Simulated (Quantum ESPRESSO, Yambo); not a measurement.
PbSe (Clausthalite), treated twice.

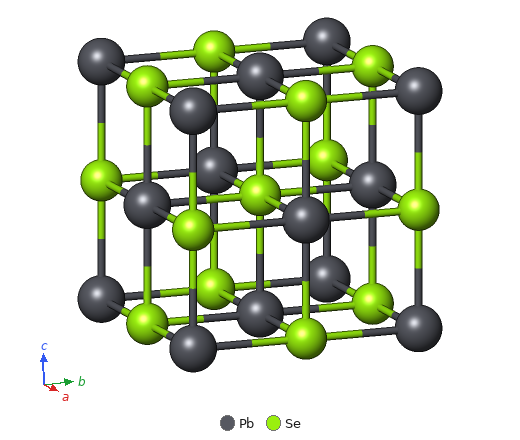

The structure (lead dark grey, selenium green). Some periodic images of atoms are drawn too.

```xyz
2
Lattice="0.0000 3.0607 3.0607 3.0606 0.0000 3.0606 3.0606 3.0607 0.0000" Properties=species:S:1:pos:R:3 pbc="T T T"
Pb    0.0000    0.0000    0.0000
Se    3.0606    3.0606    3.0606
```

The cell and positions come from the Crystallography Open Database and are kept as given unless a step says otherwise. Spin-orbit coupling is left out unless a run names it.

The first (Yambo, G0W0 on PBE, norm-conserving files, 4×4×4 mesh, 107 bands, screening to 149.7 eV, Godby-Needs plasmon pole) moved the gap on the mesh from 0.30 eV to 0.32 eV.

What gap does the second give (Yambo, evGW on PBE, norm-conserving files, 4×4×4 mesh, 107 bands, screening to 149.7 eV, Godby-Needs plasmon pole, carried to self-consistency)?

0.38 eV, that is +0.06 eV from the first. Updating W too weakens the screening and widens the gap further.

The 4×4×4 mesh is coarse for this cell, which bears on the long-range parts of exchange and screening.

Where an edge is built on 6p states of lead, bismuth or thallium, scalar-relativistic gaps usually stand too wide, by a few tenths to over one eV.

Measured cost of this study's runs, whether or not they are used above (PBE, PbSe, 2 atoms, cutoff 104 Ry), all on 4 MPI ranks of Arm Neoverse V1, shared host:

| program | run | k-mesh | bands | runs | wall time |
| --- | --- | --- | --- | --- | --- |
| Quantum ESPRESSO's pw.x | SCF | 6×6×6 | – | 1 | 18 s |
| Quantum ESPRESSO's pw.x | states at fixed density | 4×4×4 | 107 | 1 | 14 s |

Each time is that of one step. Some steps read the files of earlier runs, which need not all be listed here.

[Paths, hosts, dates, memory and timing lines, banners, echoed tables and standing remarks are left out of the program output.]

[Logs are printed without paths, hosts, clocks, repeated set-up lines and the standing remarks that a program may print on its own settings, such as how far it seeks lower states.]

[Runs of the session that timed out or met a known fault of the program may be left out.]

[Hosts, paths, dates, database ids (printed as entryN), source tags and the programs' standing remarks are cut or masked in the printed files.]

[This study's Quantum ESPRESSO runs used version 7.5.]
